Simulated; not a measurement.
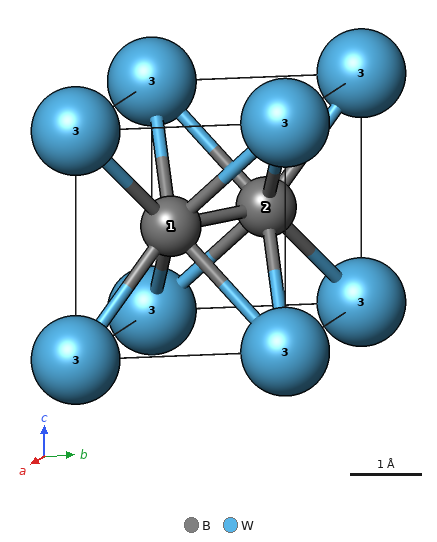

Fig. 1: The input geometry (ball-and-stick view of the cell of the calculation, set on other vectors, seen slightly off an axis; atoms are numbered from 1 in the order of the input).

# Single-point calculation, with input and output: WB2

- system: WB2 (P6/mmm, 3 atoms in the cell)
- method: DFT PBE, spin-orbit coupling, plane waves, PAW

The structure derives from an entry of the Crystallography Open Database. It belongs to a series of runs on one base structure; here: bulk with spin-orbit coupling. Figures and captions count atoms from 1; the log counts them from 0 in places.

## Output
```
Warning: crystal.symmetry: narrowed to the stabiliser of the k-point mesh — unitary ops 24 → 2, anti-unitary 24 → 2; excluded 44 operations that carry a point of the 12×8×17 mesh (shift [0, 0, 0]) off the mesh (the run samples exactly the mesh kpoints.mp_grid names, as under crystal.symmetry.detect: false, and its converged state has the mesh's symmetry, not the crystal's; ε∞, the Born charges and the force constants of a linear response (`dielectric:` by the response, `phonons.method: dfpt`) are averaged over those of the crystal's operations that the state keeps within a tolerance, where `mesh_tensors`, `unaveraged_element` or `gamma_mean_max_change_ev_ang2` stands beside them; a row that `dielectric.field_direction` solves alone is averaged likewise, with nothing beside; a Γ-centred mesh of equal divisions is mapped onto itself by every operation and keeps the whole group, as does a half-shifted one under kpoints.further_shifts: images)
Engine: dft, aarch64-unknown-linux-gnu
Pseudopotentials: kind: paw_fr
Pseudopotential: B, paw_fr, valence charge 3, recommended cutoff 420 eV (normal), B.paw#standard-fr
Pseudopotential: W, paw_fr, valence charge 14, recommended cutoff 420 eV (normal), W.paw#standard-fr
Functional definition: PBE
  parameter kappa = 0.804
  parameter beta = 0.06672455060314922
  exchange = pbe_x(kappa = kappa, mu = beta*pi^2/3)
  correlation = pbe_c(beta = beta)
non-collinear run that drives no moment, with spin-orbit: no starting moment large enough to seed its density (crystal.atoms[].spin), no starting occupations that ask for one, no magnetisation constraint and no magnetic field, so the semilocal B_xc is pinned to zero
Crystal: 3 atoms, lattice volume = 26.583 Å³
Basis set: ecut = 420 eV, 539 PW (Γ), exchange–correlation on 48×64×48 points (8 copies of the dense FFT grid, shifted against one another)
Bands: 28, of which v1, the nominal top of the filled ones, is band 20 counted from 1 (19 counted from 0)
Symmetry: 2 space group operations + 2 with time reversal
k-points: 818 of 1632
Projection manifold: j_resolved (fully-relativistic pseudo-atomic orbitals)
Non-local potential: B, projectors of the file, l = 0: 2, l = 1: 4, l = 2: 2
Non-local potential: W, projectors of the file, l = 0: 3, l = 1: 4, l = 2: 4, l = 3: 2
PAW form: soft (Blöchl's): semilocal exchange-correlation on the pseudo side does not see the compensation charge
PAW one-centre angular grid: B, 110 points (default); XC on 64 Gauss nodes
PAW one-centre angular grid: W, 590 points (default); XC on 64 Gauss nodes
Initial density: superposition of atomic densities (chi_scale 0.1, normalization cell, long waves kept (reshape's long-wave potential 0.00 eV rms))
Initial wavefunctions: pseudopotential atomic-orbital guess
Functional: x = pbe(κ = 0.804, μ = 0.2195149727645171), c = pbe(β = 0.06672455060314922)
SCF iter   1: F=—  HF=-10723.681776 eV  |F-HF|=—  |Δ(HF+E_count)|=         —  Δρ=1.25e-1  dr2=8.16e0  dr2_m=0.00e0 (ungated)  ethr=3.10e-3  |M|=0.00e0 ∫|m|=0.00e0 μB  |m|>n=0.0e0 m-floor=0.0e0 τ_xc=0.0e0  β_m=0.30  ⟨swp⟩=5.7  Hψ=59882  notcnv=0  defer=32
preconditioner: auto → none  [metal: Δε(μ)=0.004 eV  Ē_g=10.367 eV  σ=0.100 eV  W_gap=0.02  n_scr=8 (ndim 8)  ℏωp=24.9 eV  f_vac=0.000  D(μ)=1.22/eV (n_scr^D=8)  sad-step TF]
SCF iter   2: F=—  HF=-10722.264415 eV  |F-HF|=—  |Δ(HF+E_count)|=    1.42e0  Δρ=7.65e-2  dr2=3.02e0  dr2_m=0.00e0 (ungated)  ethr=3.10e-3  |M|=0.00e0 ∫|m|=0.00e0 μB  |m|>n=0.0e0 m-floor=0.0e0 τ_xc=0.0e0  β_m=0.53  ⟨swp⟩=2.3  Hψ=21043  notcnv=0  defer=2084
SCF iter   3: F=—  HF=-10721.491696 eV  |F-HF|=—  |Δ(HF+E_count)|=   7.73e-1  Δρ=9.06e-3  dr2=1.48e-2  dr2_m=0.00e0 (ungated)  ethr=3.10e-3  |M|=0.00e0 ∫|m|=0.00e0 μB  |m|>n=0.0e0 m-floor=0.0e0 τ_xc=0.0e0  β_m=0.68  ⟨swp⟩=3.9  Hψ=23835  notcnv=0  defer=2084
SCF iter   4: F=—  HF=-10721.495748 eV  |F-HF|=—  |Δ(HF+E_count)|=   4.05e-3  Δρ=2.45e-3  dr2=1.64e-3  dr2_m=0.00e0 (ungated)  ethr=7.38e-5  |M|=0.00e0 ∫|m|=0.00e0 μB  |m|>n=0.0e0 m-floor=0.0e0 τ_xc=0.0e0  β_m=0.65  ⟨swp⟩=2.2  Hψ=23883  notcnv=0  defer=1972
SCF iter   5: F=—  HF=-10721.495442 eV  |F-HF|=—  |Δ(HF+E_count)|=   3.07e-4  Δρ=5.90e-4  dr2=3.79e-5  dr2_m=0.00e0 (ungated)  ethr=8.21e-6  |M|=0.00e0 ∫|m|=0.00e0 μB  |m|>n=0.0e0 m-floor=0.0e0 τ_xc=0.0e0  β_m=0.71  ⟨swp⟩=2.7  Hψ=16919  notcnv=0  defer=1972
SCF iter   6: F=—  HF=-10721.495451 eV  |F-HF|=—  |Δ(HF+E_count)|=   9.57e-6  Δρ=1.20e-4  dr2=2.61e-6  dr2_m=0.00e0 (ungated)  ethr=1.90e-7  |M|=0.00e0 ∫|m|=0.00e0 μB  |m|>n=0.0e0 m-floor=0.0e0 τ_xc=0.0e0  β_m=0.68  ⟨swp⟩=2.4  Hψ=18204  notcnv=0  defer=1972
SCF iter   7: F=—  HF=-10721.495450 eV  |F-HF|=—  |Δ(HF+E_count)|=   6.91e-7  Δρ=2.66e-5  dr2=1.69e-7  dr2_m=0.00e0 (ungated)  ethr=1.31e-8  |M|=0.00e0 ∫|m|=0.00e0 μB  |m|>n=0.0e0 m-floor=0.0e0 τ_xc=0.0e0  β_m=0.70  ⟨swp⟩=2.8  Hψ=17673  notcnv=0  defer=1972
SCF iter   8: F=-10721.495450 eV  HF=-10721.495450 eV  |F-HF|=4.69e-10  |Δ(HF+E_count)|=   3.04e-8  Δρ=1.75e-6  dr2=6.95e-10  dr2_m=0.00e0 (ungated)  ethr=5.00e-10  |M|=0.00e0 ∫|m|=0.00e0 μB  |m|>n=0.0e0 m-floor=0.0e0 τ_xc=0.0e0  ⟨swp⟩=11.1  Hψ=53328  notcnv=0
SCF 1 converged in 8 iterations: F = -10721.495450 eV  dr2 = 6.95e-10
  greatest PAW one-centre occupation: 0.999 electrons in one spin orbital (limit 2), on the W atom at site 2 (counted from 0), in its partial waves of l = 0
```

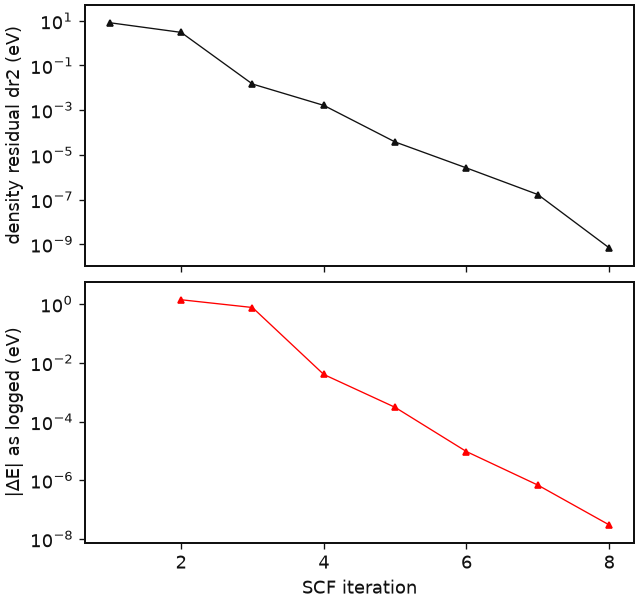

Fig. 2: Convergence of the self-consistent field: density residual dr2 and size of the energy change against the SCF iteration. The residual falls at every step.

```
SCF converged after 8 iterations
Magnetization: |M| = 0.0000 μB,  M = (+0.0000, +0.0000, +0.0000) μB
Absolute magnetization: 0.0000 μB (∫|m|)
  site 0: m = (+0.0000, +0.0000, +0.0000) μB, |m| = 0.0000 μB  (R = 0.72 Å)
  site 1: m = (+0.0000, +0.0000, +0.0000) μB, |m| = 0.0000 μB  (R = 0.72 Å)
  site 2: m = (+0.0000, +0.0000, +0.0000) μB, |m| = 0.0000 μB  (R = 1.00 Å)
Free energy (F): -10721.495450 eV
Harris-Foulkes:  -10721.495450 eV  (|F-HF|=4.69e-10)
Internal energy: -10721.489247 eV  (E = F + TS)
E sigma→0 (E₀):  -10721.492349 eV
Entropy (-TS):   -0.006203 eV (-2.068 meV/atom)
Fermi energy:    20.385660 eV
--- Per-component energies (eV) ---
  E_band       = -59.159060
  E_kinetic    = 555.649703
  E_local      = -699.717454  (includes V_loc(G=0)·N_el)
  E_nonlocal   = 17.790712
  E_hartree    = 257.691335
  E_xc         = -333.483600
  E_vxc        = -318.445482  (∫ρ·V_xc dr)
  E_paw        = -8740.827553  (= ΣΔE_a)
  E_vpaw       = -129.818568  (= ΣTr[D̂ρ^β])
  E_aug_tail   = -0.000050  (compensation charges beyond the density's cutoff)
  E_ewald      = -1778.592339
  E_smearing   = -0.006203  (= −TS)
  E_closure    = 0.000000  (closes the sum)
  Σ components = -10721.495450   (vs F -10721.495450, Δ=0.00e0)
--- Forces (eV/Å), atoms counted from 1 ---
  atom   1  B      0.01050594     0.00663470     0.00431304
  atom   2  B     -0.01050594    -0.00663470    -0.00431304
  atom   3  W      0.00000000     0.00000000     0.00000000
  max |Σ_I F_I| component: 0.00e0 eV/Å
--- Stress (GPa, compression-positive) ---
       -0.236650      -0.006171      -0.035756
       -0.006171       0.383843      -0.811677
       -0.035755      -0.811677      -0.195128
  P = ⅓ Tr σ = -0.0160 GPa (-0.160 kbar)
--- Band table (eV; the first three rows and the last of 818) ---
  k-point 0: bands = ["-54.4499", "-54.4499", "-25.8298", "-25.8298", "-16.1489", "-16.1489", "-15.8780", "-15.8780", "4.6240", "4.6240", "14.7700", "14.7700", "15.4658", "15.4658", "15.7062", "15.7062", "15.9669", "15.9669", "20.7266", "20.7266", "21.0507", "21.0507", "22.5664", "22.5664", "22.9339", "22.9339", "24.4585", "24.4585"]
  k-point 1: bands = ["-54.4486", "-54.4486", "-25.8343", "-25.8343", "-16.1565", "-16.1565", "-15.8925", "-15.8925", "4.7557", "4.7557", "14.4994", "14.4994", "15.3779", "15.3779", "15.6998", "15.6998", "16.1486", "16.1486", "20.5530", "20.5530", "20.9175", "20.9175", "22.1916", "22.1916", "22.5937", "22.5937", "24.9271", "24.9271"]
  k-point 2: bands = ["-54.4448", "-54.4448", "-25.8472", "-25.8472", "-16.1793", "-16.1793", "-15.9321", "-15.9321", "5.1379", "5.1379", "13.9686", "13.9686", "14.9710", "14.9710", "15.7895", "15.7895", "16.4200", "16.4200", "19.9397", "19.9397", "20.4497", "20.4497", "22.0280", "22.0280", "22.4864", "22.4864", "25.2549", "25.2549"]
  k-point 817: bands = ["-54.4106", "-54.4106", "-25.9607", "-25.9607", "-16.4584", "-16.4584", "-16.1580", "-16.1580", "8.3369", "8.3369", "11.1616", "11.1616", "13.3638", "13.3638", "13.6226", "13.6226", "15.8010", "15.8010", "21.1367", "21.1367", "22.8174", "22.8174", "23.8738", "23.8738", "24.6486", "24.6486", "24.9972", "24.9972"]
```

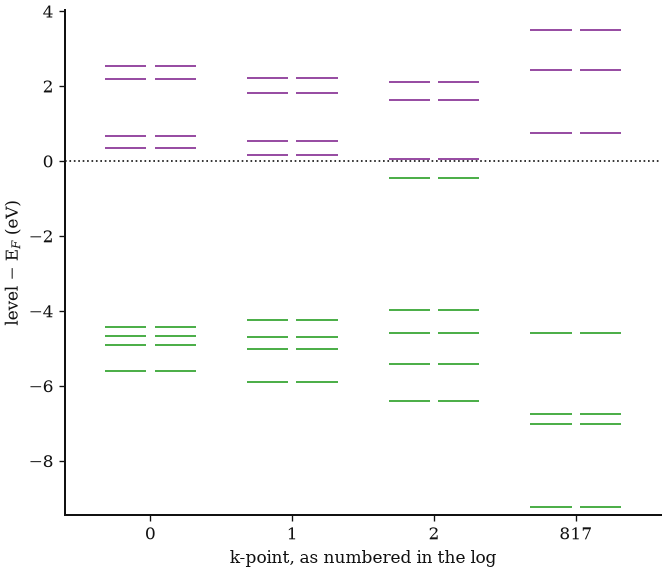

Fig. 3: Kohn–Sham levels near the Fermi level (dotted) at the few k-points that the log prints; levels within 0.02 eV of each other stand side by side. The system is metallic on the full mesh.

The run was set up as follows.

## Input
```yaml
crystal:
  lattice:
    - [3.0198131329, 0.0, 1.0e-10]
    - [-1.5099065664, 4.2625281364, 0.0]
    - [1.5099065664, 1.6045532837, 2.0651542988]
  atoms:
    - { symbol: B, position: [0.8333333333, 0.5, 0.8333333333] }
    - { symbol: B, position: [0.1666666667, 0.5, 0.1666666667] }
    - { symbol: W, position: [0.0, 0.0, 0.0] }
basis:
  ecutwfc: 420
kpoints:
  mp_grid: { grid: [12, 8, 17] }
hamiltonian:
  xc: pbe
scf:
  occupations: { method: gaussian, width: 0.1 }
output:
  forces: true
  stress: true
  eigenvalues: true
magnetization:
  noncollinear: true
  spin_orbit: true
```

Launched with:
```bash
dft run input.yaml --threads 4 --pin off --max-ram 10240MiB --backend cpu --events-out ev --progress --plain --runs-dir out
```

## Results in brief

- outcome: converged
- space group (tolerance 0.01 Å): P6/mmm (191)
- electrons treated: 20
- free energy: −10721.4955 eV
- Fermi energy: 20.386 eV
- gap on the k-point mesh: none (metallic)
- net moment of the cell: 0.00 μB
- integrated absolute moment: 0.00 μB
- pressure: −0.02 GPa
- largest force (length of the vector): 0.013 eV/Å
- hardware: 4 threads of Arm Neoverse V2, 24 GiB of memory available, shared host
- wall time: 20 s (CPU time 78 s)
- peak memory: 1.2 GiB

## Remarks

The program warns: the k-point mesh lowers the symmetry that the run can use.
